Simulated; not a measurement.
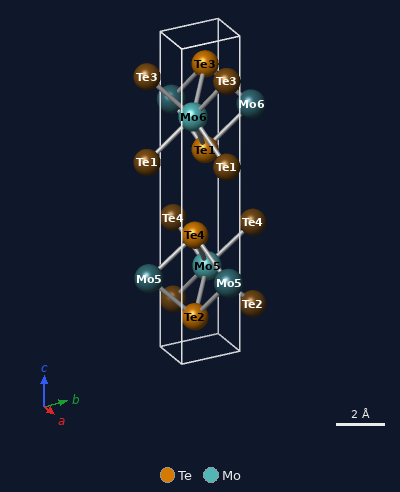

The structure as given in the input (ball-and-stick view of the cell of the calculation, seen slightly off an axis; neighbours outside the cell are drawn fainter; atoms are numbered from 1 in the order of the input). An atom can appear more than once, as a periodic image. Near neighbours in the periodic cell (some may lie outside the picture): Te has 3 Mo at 2.68 to 2.75 Å; Mo has 6 Te at 2.68 to 2.75 Å.

**Single-point calculation of MoTe2**

The run: single-point calculation of MoTe2 (6 atoms in the cell). Method and program: DFT PBE+D3(BJ), scalar-relativistic, plane waves, PAW, PAW set soft_1, no spin polarisation.

The structure derives from an entry of the Crystallography Open Database. Figures and captions count atoms from 1; the log counts them from 0 in places.

**Input file**
```yaml
crystal:
  lattice:
    - [3.4964857439, 0.0, 0.0]
    - [-1.7482428719, 3.0280454782, 0.0]
    - [0.0, 0.0, 13.7031983276]
  atoms:
    - { symbol: Te, position: [0.2902043144, 0.6666666667, 0.6140484324] }
    - { symbol: Te, position: [0.7097956856, 0.3333333333, 0.1206892178] }
    - { symbol: Te, position: [0.2902043144, 0.6666666667, 0.8859515676] }
    - { symbol: Te, position: [0.7097956856, 0.3333333333, 0.3793107822] }
    - { symbol: Mo, position: [0.3759851331, 0.6666666667, 0.25] }
    - { symbol: Mo, position: [0.6240148669, 0.3333333333, 0.75] }
basis:
  ecutwfc: 420
kpoints:
  mp_grid: { grid: [9, 9, 2] }
hamiltonian:
  xc: pbe
  pseudopotentials: { kind: paw, paw: { folder: soft_1 } }
  dispersion: d3bj
scf:
  occupations: { method: gaussian, width: 0.05 }
output:
  forces: true
  stress: true
  eigenvalues: true
  write_density: true
  write_potential: true
  elf: true
  volumetric_format: npy
```

Command:
```bash
dft run input.yaml --threads 2 --pin off --max-ram 4096MiB --backend cpu --events-out ev --progress --plain --runs-dir out
```

**What the program printed**
```
Engine: dft, aarch64-unknown-linux-gnu
Pseudopotentials: kind: paw
Pseudopotential: Te, paw, valence charge 16, recommended cutoff 420 eV (normal), [file]
Pseudopotential: Mo, paw, valence charge 14, recommended cutoff 420 eV (normal), [file]
Functional definition: PBE
  parameter kappa = 0.804
  parameter beta = 0.06672455060314922
  exchange = pbe_x(kappa = kappa, mu = beta*pi^2/3)
  correlation = pbe_c(beta = beta)
Crystal: 6 atoms, lattice volume = 145.083 Å³
Basis set: ecut = 420 eV, 2835 PW (Γ), exchange–correlation on 48×48×192 points (8 copies of the dense FFT grid, shifted against one another)
Bands: 56, of which v1, the nominal top of the filled ones, is band 46 counted from 1 (45 counted from 0)
Symmetry: 2 space group operations
Space group: Pm (ITA 6), of the structure as read, at distance tolerance 5.3e-5 Å
k-points: 82 of 162 (time reversal used)
Non-local potential: Te, projectors of the file, l = 0: 2, l = 1: 2, l = 2: 2, l = 3: 1
Non-local potential: Mo, projectors of the file, l = 0: 3, l = 1: 2, l = 2: 2, l = 3: 1
PAW form: soft (Blöchl's): semilocal exchange-correlation on the pseudo side does not see the compensation charge
PAW one-centre angular grid: Te, 590 points (default); XC on 64 Gauss nodes
PAW one-centre angular grid: Mo, 590 points (default); XC on 64 Gauss nodes
Initial density: superposition of atomic densities (chi_scale 0.1, normalization cell, long waves kept (reshape's long-wave potential 0.01 eV rms))
Initial wavefunctions: pseudopotential atomic-orbital guess
Functional: x = pbe(κ = 0.804, μ = 0.2195149727645171), c = pbe(β = 0.06672455060314922)
SCF iter   1: F=—  HF=-37838.422548 eV  |F-HF|=—  |Δ(HF+E_count)|=         —  Δρ=5.51e-2  dr2=6.30e0  ethr=3.10e-3  ⟨swp⟩=7.9  Hψ=18450  notcnv=0  defer=2
preconditioner: auto → Resta (q_TF=auto, 2.529 Å⁻¹)  ε∞=6.5  [insulator: Δε(μ)=0.644 eV  Ē_g=7.882 eV  σ=0.050 eV  W_gap=1.00  n_scr=52 (ndim 8)  ℏωp=18.5 eV  f_vac=0.002  D(μ)=0.00/eV (n_scr^D=0)  ε∞_Penn≈6.5]
SCF iter   2: F=—  HF=-37837.361550 eV  |F-HF|=—  |Δ(HF+E_count)|=    1.06e0  Δρ=2.94e-2  dr2=1.69e0  ethr=3.10e-3  ⟨swp⟩=2.0  Hψ=6481  notcnv=0  defer=208
SCF iter   3: F=—  HF=-37837.006061 eV  |F-HF|=—  |Δ(HF+E_count)|=   3.55e-1  Δρ=4.20e-3  dr2=2.54e-2  ethr=1.83e-3  ⟨swp⟩=2.2  Hψ=6201  notcnv=0  defer=208
SCF iter   4: F=—  HF=-37837.007261 eV  |F-HF|=—  |Δ(HF+E_count)|=   1.20e-3  Δρ=1.31e-3  dr2=4.00e-3  ethr=2.76e-5  ⟨swp⟩=2.1  Hψ=7384  notcnv=0  defer=208
SCF iter   5: F=—  HF=-37837.007162 eV  |F-HF|=—  |Δ(HF+E_count)|=   9.96e-5  Δρ=4.02e-4  dr2=4.35e-4  ethr=4.35e-6  ⟨swp⟩=2.0  Hψ=6219  notcnv=0  defer=208
SCF iter   6: F=—  HF=-37837.007217 eV  |F-HF|=—  |Δ(HF+E_count)|=   5.57e-5  Δρ=1.56e-4  dr2=6.11e-5  ethr=4.73e-7  ⟨swp⟩=2.0  Hψ=5355  notcnv=0  defer=208
SCF iter   7: F=—  HF=-37837.007232 eV  |F-HF|=—  |Δ(HF+E_count)|=   1.46e-5  Δρ=2.38e-5  dr2=1.07e-6  ethr=6.64e-8  ⟨swp⟩=2.0  Hψ=5581  notcnv=0  defer=208
SCF iter   8: F=-37837.007233 eV  HF=-37837.007233 eV  |F-HF|=4.58e-8  |Δ(HF+E_count)|=   1.22e-6  Δρ=6.74e-6  dr2=7.17e-8  ethr=1.09e-10  ⟨swp⟩=17.8  Hψ=36458  notcnv=0
SCF 1 converged in 8 iterations: F = -37837.007233 eV  dr2 = 7.17e-8
  greatest PAW one-centre occupation: 0.999 electrons in one spin orbital (limit 2), on the Mo atom at site 4 (counted from 0), in its partial waves of l = 0
```

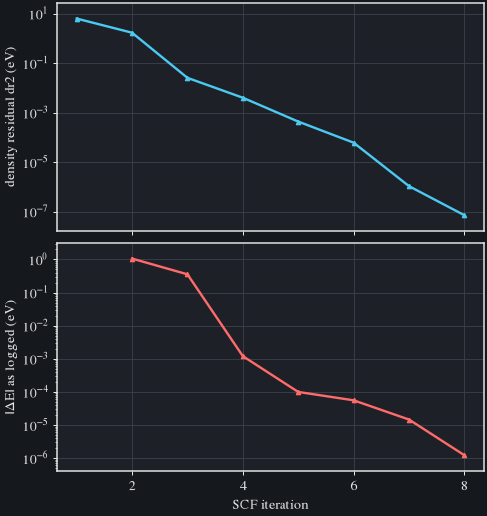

Convergence of the self-consistent field: density residual dr2 and size of the energy change against the SCF iteration. The residual falls at every step.

```
SCF converged after 8 iterations
Free energy (F): -37837.007233 eV
Harris-Foulkes:  -37837.007233 eV  (|F-HF|=4.58e-8)
Internal energy: -37837.007233 eV  (E = F + TS)
E sigma→0 (E₀):  -37837.007233 eV
Fermi energy:    13.411751 eV
--- Per-component energies (eV) ---
  E_band       = -1095.044612
  E_kinetic    = 1538.195082
  E_local      = -8401.293076  (includes V_loc(G=0)·N_el)
  E_nonlocal   = 565.213675
  E_hartree    = 3980.170390
  E_xc         = -843.490638
  E_vxc        = -849.000797  (∫ρ·V_xc dr)
  E_paw        = -25112.184859  (= ΣΔE_a)
  E_vpaw       = -1908.500788  (= ΣTr[D̂ρ^β])
  E_aug_tail   = 0.000470  (compensation charges beyond the density's cutoff)
  E_ewald      = -9560.293774
  E_disp       = -3.324503  (pairwise vdW)
  E_smearing   = -0.000000  (= −TS)
  E_closure    = 0.000000  (closes the sum)
  Σ components = -37837.007233   (vs F -37837.007233, Δ=0.00e0)
--- Forces (eV/Å), atoms counted from 1 ---
  atom   1  Te     0.06395506     0.01466658     0.61124927
  atom   2  Te    -0.06909630    -0.01466228    -0.62493364
  atom   3  Te     0.06395506     0.01466658    -0.61124927
  atom   4  Te    -0.06909630    -0.01466228     0.62493364
  atom   5  Mo    -0.04277916    -0.00746969     0.00000000
  atom   6  Mo     0.05306142     0.00746126     0.00000000
  max |Σ_I F_I| component: 2.09e-7 eV/Å
--- Stress (GPa, compression-positive) ---
        0.137004       0.149286       0.000000
        0.149286       0.204919       0.000000
        0.000000       0.000000       0.375830
  P = ⅓ Tr σ = 0.2393 GPa (2.393 kbar)
--- Band table (eV; the first three rows and the last of 82) ---
  k-point 0: bands = ["-47.7970", "-47.7529", "-23.7537", "-23.7517", "-23.7381", "-23.7372", "-23.6869", "-23.6843", "-23.6740", "-23.6727", "-23.6650", "-23.6538", "-23.6486", "-23.6471", "-23.6405", "-23.6397", "-23.5876", "-23.5855", "-23.5788", "-23.5777", "-23.5699", "-23.5639", "-21.9761", "-21.9168", "-21.8201", "-21.8190", "-21.7445", "-21.7428", "-0.1940", "0.3356", "0.6458", "1.3299", "6.9387", "8.5290", "9.6855", "11.0301", "11.0316", "11.4843", "11.4867", "11.8645", "11.8778", "11.8875", "12.2140", "12.2231", "12.9056", "13.0827", "15.8836", "16.0182", "16.0515", "16.0755", "16.2011", "16.2231", "16.4090", "16.5418", "18.8874", "19.3149"]
  k-point 1: bands = ["-47.7970", "-47.7529", "-23.7537", "-23.7517", "-23.7381", "-23.7372", "-23.6869", "-23.6843", "-23.6740", "-23.6727", "-23.6650", "-23.6538", "-23.6486", "-23.6471", "-23.6405", "-23.6398", "-23.5876", "-23.5855", "-23.5788", "-23.5777", "-23.5699", "-23.5639", "-21.9761", "-21.9168", "-21.8201", "-21.8190", "-21.7445", "-21.7428", "-0.1297", "0.1238", "1.0424", "1.0700", "7.4046", "7.6451", "10.8643", "10.9993", "11.0302", "11.0325", "11.4842", "11.4852", "11.8682", "11.8785", "12.2119", "12.2224", "13.0138", "13.0575", "15.9240", "15.9589", "16.0141", "16.0427", "16.2782", "16.3652", "16.3695", "16.4483", "19.0956", "19.2886"]
  k-point 2: bands = ["-47.7958", "-47.7518", "-23.7517", "-23.7491", "-23.7403", "-23.7349", "-23.6878", "-23.6852", "-23.6771", "-23.6735", "-23.6637", "-23.6523", "-23.6474", "-23.6446", "-23.6418", "-23.6374", "-23.5885", "-23.5863", "-23.5815", "-23.5784", "-23.5687", "-23.5624", "-21.9666", "-21.9093", "-21.8379", "-21.8230", "-21.7600", "-21.7470", "-0.0151", "0.5104", "0.7813", "1.4452", "7.1356", "8.7143", "9.6108", "10.6513", "11.0953", "11.1793", "11.4197", "11.6275", "11.6414", "11.9424", "11.9948", "12.0374", "12.8708", "13.0460", "15.4169", "15.4403", "15.5134", "15.6053", "15.7752", "16.0324", "16.1360", "16.3140", "19.5069", "19.9236"]
  k-point 81: bands = ["-47.7876", "-47.7439", "-23.7598", "-23.7375", "-23.7332", "-23.7204", "-23.6960", "-23.6950", "-23.6857", "-23.6753", "-23.6575", "-23.6525", "-23.6420", "-23.6392", "-23.6280", "-23.6228", "-23.5987", "-23.5959", "-23.5878", "-23.5804", "-23.5620", "-23.5523", "-21.9557", "-21.9020", "-21.8653", "-21.8591", "-21.8533", "-21.7764", "1.7235", "1.9427", "2.2779", "2.3694", "7.7384", "8.0286", "8.3573", "8.4612", "9.4612", "9.5676", "10.2872", "10.4556", "11.0149", "11.0908", "11.4668", "11.6071", "12.3850", "12.6134", "14.2555", "14.2741", "14.5709", "14.7129", "15.5542", "15.6852", "16.3250", "16.5092", "18.1615", "18.2251"]
```

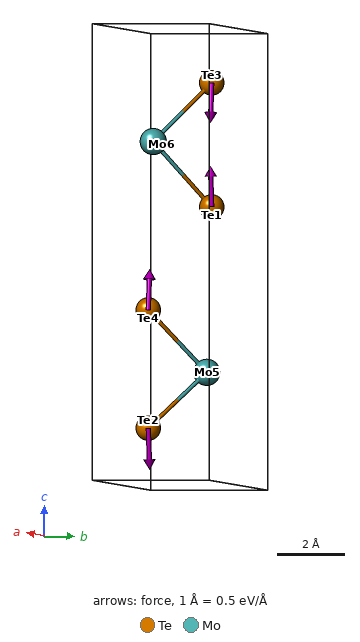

Forces on the atoms as pink arrows (ball-and-stick view of the cell of the calculation, seen at an oblique angle; atoms are numbered from 1 in the order of the input); the smallest are left out. The largest act on Te2, Te4 (0.63 eV/Å); Te1, Te3 (0.61 eV/Å). The geometry is not a stationary point of this energy.

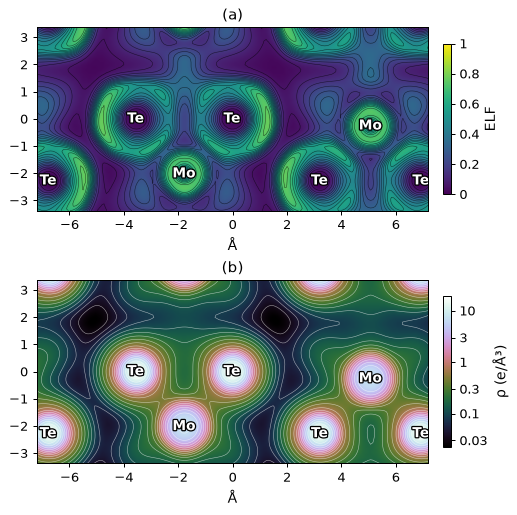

(a) ELF; (b) valence pseudo-density on the (101) plane of the conventional cell. The section cuts through Te and Mo sites. Te–Mo (2.69 Å): ρ is about 0.47 e/Å³ halfway; the ELF is about 0.55 at the midpoint. Te–Mo (2.75 Å): ρ at the midpoint is about 0.43 e/Å³; the ELF is about 0.55 at the midpoint. Away from the nuclei the density in this plane falls to 0.02 e/Å³ at its lowest. The strong features right at Mo lie inside the PAW spheres (semicore, d or f shells) and say nothing about bonding. The fields are those of the smooth PAW valence density.

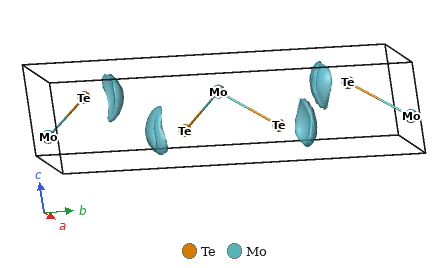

Isosurface of the electron localisation function at 0.7 (cyan), seen slightly off an axis. Core shells and regions of very low density are left out. Sticks mark near contacts. The outline is the cell set on symmetry axes. Along the contacts the grid gives the following. Te–Mo (2.68 Å): the ELF is about 0.55 at the midpoint. Te–Mo (2.75 Å): the ELF is about 0.55 at the midpoint.

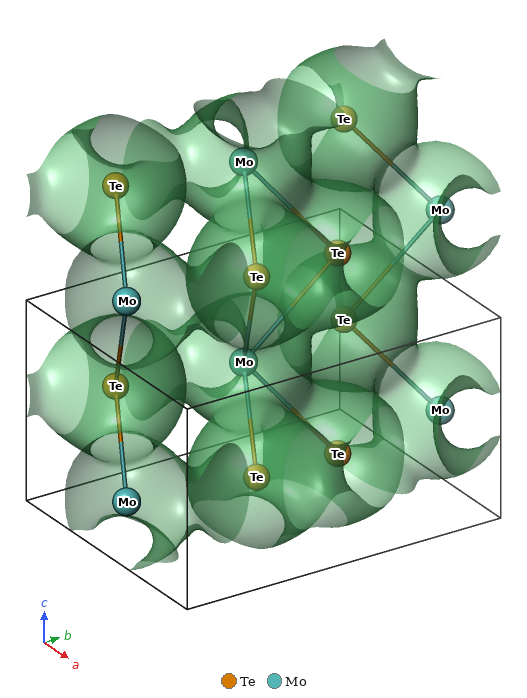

Isosurface of the valence charge density (pseudo) at 0.3 e/Å³ (green), seen slightly off an axis. Sticks mark near contacts. The outline is the cell set on symmetry axes. At this value the density is joined into sheets; it holds about 85 % of the electrons treated as valence (semicore included). On the grid the lowest density along these lines, outside the cores, is 0.47 e/Å³ (Te–Mo, 2.68 Å) and 0.43 e/Å³ (Te–Mo, 2.75 Å).

**Key numbers**

- outcome: converged
- space group (tolerance 0.01 Å): Pm (6)
- electrons treated: 92
- free energy: −37837.0072 eV
- Fermi energy: 13.412 eV
- gap on the k-point mesh: 0.66 eV
- pressure: 0.24 GPa
- largest force (length of the vector): 0.629 eV/Å
- hardware: 2 threads of Arm Neoverse V2, 24 GiB of memory available, shared host
- wall time: 36 s (CPU time 71 s)
- peak memory: 0.69 GiB
